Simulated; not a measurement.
# Li3AsF6: normal modes, part 2 of 3

This session takes Li3AsF6 and sets out to relax the cell and compute the harmonic modes.

DFT PBEsol, scalar-relativistic, plane waves, PAW. Earlier steps stand in the parts before.

## (3) Full relaxation

input.yaml, as its differences from that of step 2:

```diff
@@ -19,3 +19,3 @@
 kpoints:
-  mp_grid: { grid: [4, 4, 4] }
+  mp_grid: { grid: [6, 6, 6] }
 hamiltonian:
@@ -23,3 +23,3 @@
 scf:
-  occupations: { method: gaussian, width: 0.1 }
+  occupations: { method: gaussian, width: 0.02 }
 output:
@@ -28 +28,6 @@
   eigenvalues: true
+relax:
+  adjacent_minimum: "off"
+  f_tol: 0.005
+  max_steps: 80
+  cell: { stress_tol: 0.05 }
```

Run with:

```
> dft run input.yaml --threads 2 --pin off --max-ram 5120MiB --backend cpu --events-out ev --progress --plain --runs-dir out
```

Output:

```text
Warning: RAYON_NUM_THREADS=2 ignored (pool sized by the plan → 2); use --threads N
Engine: dft, aarch64-unknown-linux-gnu
Pseudopotentials: kind: paw
Pseudopotential: Li, paw, valence charge 3, recommended cutoff 420 eV (normal), Li.paw
Pseudopotential: As, paw, valence charge 15, recommended cutoff 420 eV (normal), As.paw
Pseudopotential: F, paw, valence charge 7, recommended cutoff 420 eV (normal), F.paw
Functional definition: PBEsol
  exchange = pbesol_x
  correlation = pbesol_c
Crystal: 10 atoms, lattice volume = 129.441 Å³
Basis set: ecut = 420 eV, 2637 PW (Γ), exchange–correlation on 80×80×80 points (8 copies of the dense FFT grid, shifted against one another)
Bands: 43, of which v1, the nominal top of the filled ones, is band 33 counted from 1 (32 counted from 0)
Symmetry: 48 space group operations
Space group: Fm-3m (ITA 225), of the structure as read, at distance tolerance 5.1e-5 Å
k-points: 16 of 216
Non-local potential: Li, projectors of the file, l = 0: 3, l = 1: 2, l = 2: 1
Non-local potential: As, projectors of the file, l = 0: 2, l = 1: 2, l = 2: 3, l = 3: 1
Non-local potential: F, projectors of the file, l = 0: 2, l = 1: 2, l = 2: 1
PAW form: soft (Blöchl's): semilocal exchange-correlation on the pseudo side does not see the compensation charge
PAW frozen core: As, regenerated for the run's functional, and the local potential with it (the file was generated under x = pbe(κ = 0.804, μ = 0.2195149727645171), c = pbe(β = 0.06672455060314922))
PAW frozen core: F, regenerated for the run's functional, and the local potential with it (the file was generated under x = pbe(κ = 0.804, μ = 0.2195149727645171), c = pbe(β = 0.06672455060314922))
PAW one-centre angular grid: Li, 110 points (default); XC on 64 Gauss nodes
PAW one-centre angular grid: As, 590 points (default); XC on 64 Gauss nodes
PAW one-centre angular grid: F, 110 points (default); XC on 64 Gauss nodes
Initial density: superposition of atomic densities (neutral atoms: chi_scale 0, normalization atom), corrected by the library's trained network
Initial wavefunctions: pseudopotential atomic-orbital guess
Functional: x = pbesol(κ = 0.804, μ = 0.12345679012345678), c = pbesol(β = 0.046)
SCF iter   1: F=—  HF=-10231.132067 eV  |F-HF|=—  |Δ(HF+E_count)|=         —  Δρ=1.33e-2  dr2=1.61e-1  ethr=1.77e-3  ⟨swp⟩=6.2  Hψ=2845  notcnv=0  defer=1
preconditioner: auto → Resta (q_TF=auto, 2.439 Å⁻¹)  ε∞=3.3  [insulator: Δε(μ)=3.952 eV  Ē_g=15.259 eV  σ=0.020 eV  W_gap=1.00  n_scr=26 (ndim 8)  ℏωp=23.1 eV  f_vac=0.206  D(μ)=0.00/eV (n_scr^D=0)  ε∞_Penn≈3.3]
SCF iter   2: F=—  HF=-10231.087904 eV  |F-HF|=—  |Δ(HF+E_count)|=   4.42e-2  Δρ=3.12e-3  dr2=6.20e-3  ethr=2.43e-4  ⟨swp⟩=2.0  Hψ=1167  notcnv=0  defer=78
SCF iter   3: F=—  HF=-10231.086684 eV  |F-HF|=—  |Δ(HF+E_count)|=   1.22e-3  Δρ=9.53e-4  dr2=1.54e-3  ethr=9.39e-6  ⟨swp⟩=2.2  Hψ=1018  notcnv=0  defer=79
SCF iter   4: F=—  HF=-10231.086863 eV  |F-HF|=—  |Δ(HF+E_count)|=   1.79e-4  Δρ=2.83e-4  dr2=2.23e-4  ethr=2.33e-6  ⟨swp⟩=2.1  Hψ=944  notcnv=0  defer=79
SCF iter   5: F=—  HF=-10231.086872 eV  |F-HF|=—  |Δ(HF+E_count)|=   8.90e-6  Δρ=9.95e-5  dr2=3.11e-5  ethr=3.38e-7  ⟨swp⟩=2.0  Hψ=1089  notcnv=0  defer=79
SCF iter   6: F=—  HF=-10231.086876 eV  |F-HF|=—  |Δ(HF+E_count)|=   3.42e-6  Δρ=2.87e-5  dr2=1.11e-6  ethr=4.70e-8  ⟨swp⟩=2.0  Hψ=1036  notcnv=0  defer=79
SCF iter   7: F=-10231.086876 eV  HF=-10231.086876 eV  |F-HF|=2.34e-9  |Δ(HF+E_count)|=   3.92e-7  Δρ=4.80e-6  dr2=1.63e-8  ethr=1.52e-10  ⟨swp⟩=6.8  Hψ=3136  notcnv=0
SCF 1 converged in 7 iterations: F = -10231.086876 eV  dr2 = 1.63e-8
relax step   1: F+E_penalty+E_count = -10231.08687591 eV  Δ(F+E_penalty+E_count) = +0.000e0 eV  max|allowed force component| = 1.392e-1 eV/Å  Δτ_max = 0.0000 Å  P = -2.402 GPa  Ω = 129.441 Å³  (7 SCF iters, dr2 threshold 1.00e-7 eV, accepted)
Crystal: 10 atoms, lattice volume = 126.602 Å³
Basis set: ecut = 420 eV, 2445 PW (Γ), exchange–correlation on 80×80×80 points (8 copies of the dense FFT grid, shifted against one another)
Initial density: handed on by an earlier stage of this run
Initial wavefunctions: those handed on with the density
iter 1 solved again at ethr=6.67e-6 eV; its pass at ethr=3.10e-3 eV (dr2=4.41e-3 eV) is discarded
SCF iter   1: F=—  HF=-10231.128082 eV  |F-HF|=—  |Δ(HF+E_count)|=         —  Δρ=1.57e-3  dr2=4.32e-3  ethr=6.67e-6  ⟨swp⟩=2.0  Hψ=2957  notcnv=0
preconditioner: auto → Resta (q_TF=auto, 2.448 Å⁻¹)  ε∞=3.3  [insulator: Δε(μ)=3.993 eV  Ē_g=15.532 eV  σ=0.020 eV  W_gap=1.00  n_scr=26 (ndim 8)  ℏωp=23.3 eV  f_vac=0.188  D(μ)=0.00/eV (n_scr^D=0)  ε∞_Penn≈3.3]
SCF iter   2: F=—  HF=-10231.126645 eV  |F-HF|=—  |Δ(HF+E_count)|=   1.44e-3  Δρ=8.99e-4  dr2=1.01e-3  ethr=6.54e-6  ⟨swp⟩=2.0  Hψ=1274  notcnv=0
SCF iter   3: F=—  HF=-10231.126228 eV  |F-HF|=—  |Δ(HF+E_count)|=   4.17e-4  Δρ=3.63e-4  dr2=1.66e-4  ethr=1.53e-6  ⟨swp⟩=2.0  Hψ=1108  notcnv=0
SCF iter   4: F=—  HF=-10231.126167 eV  |F-HF|=—  |Δ(HF+E_count)|=   6.08e-5  Δρ=8.77e-5  dr2=1.60e-5  ethr=2.51e-7  ⟨swp⟩=2.0  Hψ=1168  notcnv=0
SCF iter   5: F=—  HF=-10231.126167 eV  |F-HF|=—  |Δ(HF+E_count)|=   9.37e-8  Δρ=5.47e-5  dr2=2.39e-6  ethr=2.43e-8  ⟨swp⟩=2.3  Hψ=1163  notcnv=0
SCF iter   6: F=-10231.126167 eV  HF=-10231.126167 eV  |F-HF|=8.22e-8  |Δ(HF+E_count)|=   6.12e-8  Δρ=1.15e-5  dr2=1.76e-7  ethr=1.52e-9  ⟨swp⟩=5.5  Hψ=2783  notcnv=0
SCF 2 converged in 6 iterations: F = -10231.126167 eV  dr2 = 1.76e-7
relax step   2: F+E_penalty+E_count = -10231.12616721 eV  Δ(F+E_penalty+E_count) = -3.929e-2 eV  max|allowed force component| = 2.672e-2 eV/Å  Δτ_max = 0.0004 Å  P = -0.787 GPa  Ω = 126.602 Å³  energy of the carried Pulay correction = +1.068e-2 eV  (6 SCF iters, dr2 threshold 1.00e-6 eV, accepted)
Crystal: 10 atoms, lattice volume = 124.562 Å³
Basis set: ecut = 420 eV, 2421 PW (Γ), exchange–correlation on 80×80×80 points (8 copies of the dense FFT grid, shifted against one another)
iter 1 solved again at ethr=2.70e-6 eV; its pass at ethr=3.10e-3 eV (dr2=1.78e-3 eV) is discarded
SCF iter   1: F=—  HF=-10231.140128 eV  |F-HF|=—  |Δ(HF+E_count)|=         —  Δρ=1.45e-3  dr2=1.75e-3  ethr=2.70e-6  ⟨swp⟩=2.1  Hψ=2969  notcnv=0
preconditioner: auto → Resta (q_TF=auto, 2.454 Å⁻¹)  ε∞=3.3  [insulator: Δε(μ)=3.981 eV  Ē_g=15.618 eV  σ=0.020 eV  W_gap=1.00  n_scr=26 (ndim 8)  ℏωp=23.5 eV  f_vac=0.182  D(μ)=0.00/eV (n_scr^D=0)  ε∞_Penn≈3.3]
SCF iter   2: F=—  HF=-10231.139625 eV  |F-HF|=—  |Δ(HF+E_count)|=   5.03e-4  Δρ=7.68e-4  dr2=4.19e-4  ethr=2.65e-6  ⟨swp⟩=2.4  Hψ=1146  notcnv=0
SCF iter   3: F=—  HF=-10231.139465 eV  |F-HF|=—  |Δ(HF+E_count)|=   1.60e-4  Δρ=2.97e-4  dr2=9.37e-5  ethr=6.35e-7  ⟨swp⟩=2.0  Hψ=1150  notcnv=0
SCF iter   4: F=—  HF=-10231.139437 eV  |F-HF|=—  |Δ(HF+E_count)|=   2.74e-5  Δρ=6.17e-5  dr2=7.30e-6  ethr=1.42e-7  ⟨swp⟩=2.0  Hψ=1166  notcnv=0
SCF iter   5: F=-10231.139437 eV  HF=-10231.139438 eV  |F-HF|=7.04e-7  |Δ(HF+E_count)|=   5.90e-7  Δρ=3.08e-5  dr2=6.88e-7  ethr=1.52e-9  ⟨swp⟩=2.6  Hψ=2551  notcnv=0
SCF 3 converged in 5 iterations: F = -10231.139437 eV  dr2 = 6.88e-7
relax step   3: F+E_penalty+E_count = -10231.13943716 eV  Δ(F+E_penalty+E_count) = -1.327e-2 eV  max|allowed force component| = 3.808e-4 eV/Å  Δτ_max = 0.0074 Å  P = +0.036 GPa  Ω = 124.562 Å³  energy of the carried Pulay correction = +1.851e-2 eV  (5 SCF iters, dr2 threshold 1.00e-6 eV, accepted)
Initial wavefunctions: pseudopotential atomic-orbital guess (no wavefunctions were taken with the density)
iter 1 solved again at ethr=3.71e-7 eV; its pass at ethr=3.10e-3 eV (dr2=2.45e-4 eV) is discarded
SCF iter   1: F=—  HF=-10231.125186 eV  |F-HF|=—  |Δ(HF+E_count)|=         —  Δρ=3.76e-4  dr2=2.76e-5  ethr=3.71e-7  ⟨swp⟩=2.9  Hψ=4324  notcnv=0
preconditioner: auto → Resta (q_TF=auto, 2.454 Å⁻¹)  ε∞=3.3  [insulator: Δε(μ)=3.972 eV  Ē_g=15.628 eV  σ=0.020 eV  W_gap=1.00  n_scr=26 (ndim 8)  ℏωp=23.5 eV  f_vac=0.184  D(μ)=0.00/eV (n_scr^D=0)  ε∞_Penn≈3.3]
SCF iter   2: F=—  HF=-10231.125172 eV  |F-HF|=—  |Δ(HF+E_count)|=   1.36e-5  Δρ=1.55e-4  dr2=6.97e-6  ethr=4.18e-8  ⟨swp⟩=2.0  Hψ=1088  notcnv=0
SCF iter   3: F=—  HF=-10231.125178 eV  |F-HF|=—  |Δ(HF+E_count)|=   5.42e-6  Δρ=7.33e-5  dr2=9.11e-7  ethr=1.06e-8  ⟨swp⟩=1.9  Hψ=942  notcnv=0
SCF iter   4: F=—  HF=-10231.125180 eV  |F-HF|=—  |Δ(HF+E_count)|=   1.95e-6  Δρ=3.05e-6  dr2=1.03e-8  ethr=1.38e-9  ⟨swp⟩=2.0  Hψ=976  notcnv=0
SCF iter   5: F=—  HF=-10231.125180 eV  |F-HF|=—  |Δ(HF+E_count)|=   2.43e-9  Δρ=1.29e-6  dr2=4.16e-9  ethr=1.57e-11  ⟨swp⟩=2.0  Hψ=1168  notcnv=0
SCF iter   6: F=—  HF=-10231.125180 eV  |F-HF|=—  |Δ(HF+E_count)|=   1.13e-9  Δρ=4.58e-7  dr2=6.64e-10  ethr=6.30e-12  ⟨swp⟩=2.0  Hψ=992  notcnv=0
SCF iter   7: F=-10231.125180 eV  HF=-10231.125180 eV  |F-HF|=0.00e0  |Δ(HF+E_count)|=  2.31e-10  Δρ=6.88e-8  dr2=1.60e-11  ethr=1.00e-12  ⟨swp⟩=2.7  Hψ=2481  notcnv=0
SCF 4 converged in 7 iterations: F = -10231.125180 eV  dr2 = 1.60e-11
relax step   4: F+E_penalty+E_count = -10231.12517982 eV  Δ(F+E_penalty+E_count) = +1.426e-2 eV  max|allowed force component| = 1.251e-3 eV/Å  Δτ_max = 0.0000 Å  P = -0.223 GPa  Ω = 124.562 Å³  stress off target by 2.23e-1 GPa  SCF on the basis re-selected at this cell (its energy is not comparable with the rows above)  (7 SCF iters)
basis re-selected at this cell: Δ(F+E_penalty+E_count) = +1.426e-2 eV, ΔP = -0.259 GPa vs the last step (what re-selecting the basis moved, of the pressure what is left beyond the Pulay correction that the steps carried, after the strain that the cell walked since its last selection, with what the two solves' SCF thresholds leave and, on support functions, any second-order correction that the steps lacked; it is no measure of the basis error at this ecutwfc). This SCF's stress stands 2.23e-1 GPa from its target on what of the cell is left free (relax.cell.stress_tol is 5.00e-2 GPa) and its largest allowed force component is 1.25e-3 eV/Å (relax.f_tol is 5.00e-3 eV/Å): not within both, so this SCF does not close the relaxation
Crystal: 10 atoms, lattice volume = 124.073 Å³
iter 1 solved again at ethr=1.67e-7 eV; its pass at ethr=3.10e-3 eV (dr2=1.10e-4 eV) is discarded
SCF iter   1: F=—  HF=-10231.127437 eV  |F-HF|=—  |Δ(HF+E_count)|=         —  Δρ=3.12e-4  dr2=1.07e-4  ethr=1.67e-7  ⟨swp⟩=2.1  Hψ=2812  notcnv=0
preconditioner: auto → Resta (q_TF=auto, 2.456 Å⁻¹)  ε∞=3.3  [insulator: Δε(μ)=3.972 eV  Ē_g=15.648 eV  σ=0.020 eV  W_gap=1.00  n_scr=26 (ndim 8)  ℏωp=23.6 eV  f_vac=0.182  D(μ)=0.00/eV (n_scr^D=0)  ε∞_Penn≈3.3]
SCF iter   2: F=—  HF=-10231.127379 eV  |F-HF|=—  |Δ(HF+E_count)|=   5.86e-5  Δρ=1.70e-4  dr2=2.59e-5  ethr=1.63e-7  ⟨swp⟩=2.0  Hψ=1168  notcnv=0
SCF iter   3: F=—  HF=-10231.127369 eV  |F-HF|=—  |Δ(HF+E_count)|=   9.34e-6  Δρ=6.96e-5  dr2=5.30e-6  ethr=3.92e-8  ⟨swp⟩=2.0  Hψ=1152  notcnv=0
SCF iter   4: F=—  HF=-10231.127368 eV  |F-HF|=—  |Δ(HF+E_count)|=   1.62e-6  Δρ=1.48e-5  dr2=4.44e-7  ethr=8.03e-9  ⟨swp⟩=2.0  Hψ=1168  notcnv=0
SCF iter   5: F=-10231.127368 eV  HF=-10231.127368 eV  |F-HF|=2.97e-8  |Δ(HF+E_count)|=   1.61e-8  Δρ=7.83e-6  dr2=4.73e-8  ethr=1.88e-10  ⟨swp⟩=4.3  Hψ=2421  notcnv=0
SCF 5 converged in 5 iterations: F = -10231.127368 eV  dr2 = 4.73e-8
relax step   5: F+E_penalty+E_count = -10231.12736758 eV  Δ(F+E_penalty+E_count) = -2.188e-3 eV  max|allowed force component| = 5.659e-5 eV/Å  Δτ_max = 0.0014 Å  P = +0.003 GPa  Ω = 124.073 Å³  energy of the carried Pulay correction = +1.856e-3 eV  (5 SCF iters, dr2 threshold 1.24e-7 eV, accepted)
iter 1 solved again at ethr=4.19e-7 eV; its pass at ethr=3.10e-3 eV (dr2=2.77e-4 eV) is discarded
SCF iter   1: F=—  HF=-10231.126121 eV  |F-HF|=—  |Δ(HF+E_count)|=         —  Δρ=3.44e-5  dr2=2.98e-7  ethr=4.19e-7  ⟨swp⟩=2.9  Hψ=4298  notcnv=0
eigensolver tolerance schedule: the retry pair's looser diagonalisation over-reported the residual by 927.15 of it (diagonalisation noise at 0.14 of the residual, at the tolerance the schedule requests for it); recorded, not acted on — ethr = c·dr2/N_el stays at c = 1.0e-1
preconditioner: auto → Resta (q_TF=auto, 2.456 Å⁻¹)  ε∞=3.3  [insulator: Δε(μ)=3.970 eV  Ē_g=15.651 eV  σ=0.020 eV  W_gap=1.00  n_scr=26 (ndim 8)  ℏωp=23.6 eV  f_vac=0.182  D(μ)=0.00/eV (n_scr^D=0)  ε∞_Penn≈3.3]
SCF iter   2: F=—  HF=-10231.126097 eV  |F-HF|=—  |Δ(HF+E_count)|=   2.40e-5  Δρ=1.32e-5  dr2=6.42e-8  ethr=4.52e-10  ⟨swp⟩=2.0  Hψ=1216  notcnv=0
SCF iter   3: F=—  HF=-10231.126097 eV  |F-HF|=—  |Δ(HF+E_count)|=   3.05e-8  Δρ=6.58e-6  dr2=1.19e-8  ethr=9.72e-11  ⟨swp⟩=1.0  Hψ=688  notcnv=0
SCF iter   4: F=—  HF=-10231.126097 eV  |F-HF|=—  |Δ(HF+E_count)|=   1.26e-8  Δρ=5.61e-7  dr2=7.11e-10  ethr=1.80e-11  ⟨swp⟩=2.0  Hψ=1137  notcnv=0
SCF iter   5: F=—  HF=-10231.126097 eV  |F-HF|=—  |Δ(HF+E_count)|=  1.46e-11  Δρ=3.06e-7  dr2=2.34e-10  ethr=1.00e-12  ⟨swp⟩=4.0  Hψ=2283  notcnv=0
SCF iter   6: F=-10231.126097 eV  HF=-10231.126097 eV  |F-HF|=7.28e-12  |Δ(HF+E_count)|=  1.02e-10  Δρ=6.93e-8  dr2=1.02e-11  ethr=1.00e-12  ⟨swp⟩=4.0  Hψ=1976  notcnv=0
SCF 6 converged in 6 iterations: F = -10231.126097 eV  dr2 = 1.02e-11
relax step   6: F+E_penalty+E_count = -10231.12609669 eV  Δ(F+E_penalty+E_count) = +1.271e-3 eV  max|allowed force component| = 1.299e-4 eV/Å  Δτ_max = 0.0000 Å  P = -0.014 GPa  Ω = 124.073 Å³  stress off target by 1.37e-2 GPa  SCF on the basis re-selected at this cell (its energy is not comparable with the rows above)  (6 SCF iters)
basis re-selected at this cell: Δ(F+E_penalty+E_count) = +1.271e-3 eV, ΔP = -0.017 GPa vs the last step (what re-selecting the basis moved, of the pressure what is left beyond the Pulay correction that the steps carried, after the strain that the cell walked since its last selection, with what the two solves' SCF thresholds leave and, on support functions, any second-order correction that the steps lacked; it is no measure of the basis error at this ecutwfc). This SCF's stress stands 1.37e-2 GPa from its target on what of the cell is left free (relax.cell.stress_tol is 5.00e-2 GPa) and its largest allowed force component is 1.30e-4 eV/Å (relax.f_tol is 5.00e-3 eV/Å): within both
SCF converged after 6 iterations
Free energy (F): -10231.126097 eV
Harris-Foulkes:  -10231.126097 eV  (|F-HF|=7.28e-12)
Internal energy: -10231.126097 eV  (E = F + TS)
E sigma→0 (E₀):  -10231.126097 eV
Fermi energy:    5.207968 eV
--- Per-component energies (eV) ---
  E_band       = -848.649961
  E_kinetic    = 1400.713969
  E_local      = -6616.959575  (includes V_loc(G=0)·N_el)
  E_nonlocal   = -325.230341
  E_hartree    = 2807.991408
  E_xc         = -582.621339
  E_vxc        = -729.023591  (∫ρ·V_xc dr)
  E_paw        = -3010.372171  (= ΣΔE_a)
  E_vpaw       = -194.145279  (= ΣTr[D̂ρ^β])
  E_aug_tail   = 0.012170  (compensation charges beyond the density's cutoff)
  E_ewald      = -3905.881302
  E_core_change = 1.221085  (= ΣΔE_core)
  E_smearing   = -0.000000  (= −TS)
  E_closure    = 0.000000  (closes the sum)
  Σ components = -10231.126097   (vs F -10231.126097, Δ=0.00e0)
--- Forces (eV/Å), atoms counted from 1 ---
  atom   1  Li     0.00000000     0.00000000    -0.00000000
  atom   2  Li    -0.00000000     0.00000000    -0.00000000
  atom   3  Li     0.00000000     0.00000000     0.00000000
  atom   4  As    -0.00000000    -0.00000000    -0.00000000
  atom   5  F     -0.00000000    -0.00000000    -0.00012991
  atom   6  F      0.00012991    -0.00000000    -0.00000000
  atom   7  F      0.00000000     0.00000000     0.00012991
  atom   8  F      0.00000000    -0.00012991     0.00000000
  atom   9  F     -0.00000000     0.00012991     0.00000000
  atom  10  F     -0.00012991     0.00000000     0.00000000
  max |Σ_I F_I| component: 2.93e-18 eV/Å
--- Stress (GPa, compression-positive) ---
       -0.013693      -0.000000      -0.000000
       -0.000000      -0.013693      -0.000000
       -0.000000      -0.000000      -0.013693
  P = ⅓ Tr σ = -0.0137 GPa (-0.137 kbar)
--- Band table (eV; the first three rows and the last of 16) ---
  k-point 0: bands = ["-42.7176", "-42.7170", "-39.1358", "-32.8341", "-32.8341", "-32.8156", "-32.8156", "-32.8156", "-19.8766", "-19.1753", "-19.1753", "-19.1753", "-18.8292", "-18.8292", "-7.5292", "-3.1608", "-3.1608", "-3.1608", "-1.7191", "-1.7191", "-1.7191", "-0.5120", "-0.5120", "-0.0994", "-0.0994", "-0.0994", "-0.0378", "-0.0378", "-0.0378", "0.5283", "0.5283", "0.5283", "2.1614", "7.1927", "8.0521", "8.0521", "8.0521", "10.2505", "11.5571", "11.5571", "11.5571", "13.4647", "13.4647"]
  k-point 1: bands = ["-42.7176", "-42.7171", "-39.1358", "-32.8341", "-32.8341", "-32.8156", "-32.8156", "-32.8156", "-19.8426", "-19.2164", "-19.1555", "-19.1555", "-18.8518", "-18.8518", "-7.4789", "-3.1955", "-3.0369", "-3.0369", "-1.6761", "-1.6346", "-1.6346", "-0.6511", "-0.6511", "-0.2976", "-0.1994", "-0.1994", "-0.0596", "-0.0226", "-0.0226", "0.4453", "0.4453", "0.4840", "2.3724", "7.2307", "8.2004", "8.2052", "8.2052", "10.2921", "11.5502", "11.5687", "11.5687", "12.8107", "12.8107"]
  k-point 2: bands = ["-42.7175", "-42.7172", "-39.1357", "-32.8341", "-32.8341", "-32.8156", "-32.8156", "-32.8156", "-19.7564", "-19.3164", "-19.1029", "-19.1029", "-18.9099", "-18.9099", "-7.3745", "-3.2699", "-2.7174", "-2.7174", "-1.5418", "-1.4557", "-1.4557", "-0.9586", "-0.9586", "-0.7793", "-0.4916", "-0.4916", "0.0472", "0.0472", "0.0509", "0.2893", "0.2893", "0.3643", "2.7082", "7.2866", "8.5040", "8.5040", "8.6153", "10.3142", "11.5496", "11.5496", "11.5679", "12.2782", "12.2782"]
  k-point 15: bands = ["-42.7174", "-42.7173", "-39.1357", "-32.8341", "-32.8341", "-32.8156", "-32.8156", "-32.8156", "-19.6222", "-19.2608", "-19.1974", "-19.1914", "-18.9895", "-18.8665", "-7.1994", "-2.8516", "-2.8179", "-2.6921", "-1.6304", "-1.4536", "-1.3445", "-1.0435", "-0.7503", "-0.6778", "-0.5003", "-0.4373", "-0.3442", "-0.3286", "-0.1301", "-0.1264", "0.0538", "0.3914", "3.1950", "8.0929", "8.1588", "8.1591", "9.6988", "10.3896", "10.4177", "10.9408", "11.6068", "12.2046", "12.5030"]
--- Relaxed structure (4 steps of the walk, 4 accepted, 2 SCFs on fresh bases) ---
  F+E_penalty+E_count = -10231.12609669 eV   max|allowed force component| = 1.299e-4 eV/Å   (the final SCF, on the basis selected at the relaxed cell)
  cell:  # Å, volume = 124.0733 Å³
    - [-1.9107645123358462e-34, 3.9586714048062297, 3.9586714048062293]
    - [3.9586714048062293, 1.1808549565981784e-34, 3.9586714048062293]
    - [3.9586714048062293, 3.9586714048062297, 1.1808549565981784e-34]
  atoms:
    - { symbol: Li, position: [0.24999999999999997, 0.25, 0.25] }
    - { symbol: Li, position: [0.7499999999999999, 0.7500000000000003, 0.7499999999999999] }
    - { symbol: Li, position: [0.49999999999999994, 0.5, 0.5] }
    - { symbol: As, position: [1.2489389790935352e-19, -1.8227758073257005e-20, -4.3881639805989193e-20] }
    - { symbol: F, position: [0.2549739613052784, 0.2549739613052785, 0.7450260386947216] }
    - { symbol: F, position: [0.25497396130527844, 0.7450260386947216, 0.7450260386947214] }
    - { symbol: F, position: [0.7450260386947214, 0.7450260386947216, 0.2549739613052785] }
    - { symbol: F, position: [0.2549739613052784, 0.7450260386947216, 0.2549739613052784] }
    - { symbol: F, position: [0.7450260386947215, 0.2549739613052785, 0.7450260386947214] }
    - { symbol: F, position: [0.7450260386947215, 0.2549739613052785, 0.2549739613052784] }
```

Wall time 15 s (2 threads of Arm Neoverse V2, shared host); peak memory 0.45 GiB.

Relaxation path:

| step | energy from step 1 (eV/cell) | largest force component (eV/Å) | pressure (GPa) | volume (Å³) |
| --- | --- | --- | --- | --- |
| 1 | 0.0000 | 0.1392 | -2.40 | 129.44 |
| 2 | -0.0393 | 0.0267 | -0.79 | 126.60 |
| 3 | -0.0526 | 0.0004 | 0.04 | 124.56 |
| 4 | -0.0383 | 0.0013 | -0.22 | 124.56 |
| 5 | -0.0405 | 0.0001 | 0.00 | 124.07 |
| 6 | -0.0392 | 0.0001 | -0.01 | 124.07 |

Step 1 is the start. Steps 4, 6 each repeat the geometry before them on a plane-wave basis chosen anew, so the energy can jump there without any move.

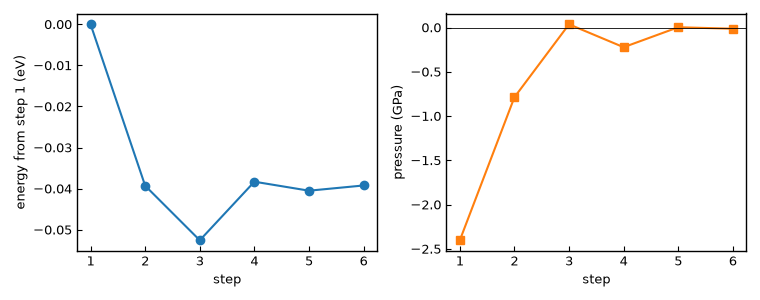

Energy and pressure along the relaxation.

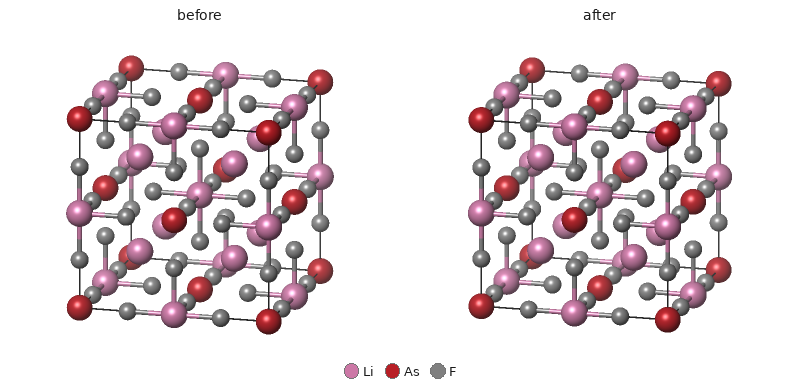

The structure before (left) and after (right) the relaxation, drawn at the same scale.

Lengths and angles in the start's conventional setting:

|  | before | after | change |
| --- | --- | --- | --- |
| a (Å) | 8.030 | 7.917 | -1.4 % |
| b (Å) | 8.030 | 7.917 | -1.4 % |
| c (Å) | 8.030 | 7.917 | -1.4 % |
| volume (Å³/atom) | 12.94 | 12.41 | -4.1 % |
| shortest distance (Å) | 1.976 | 1.940 | -1.8 % |
| space group (0.01 Å) | Fm-3m | Fm-3m | same |

The run keeps the 48 symmetry operations of the start, so it could not have lowered the symmetry.

[end of part 2 of 3]
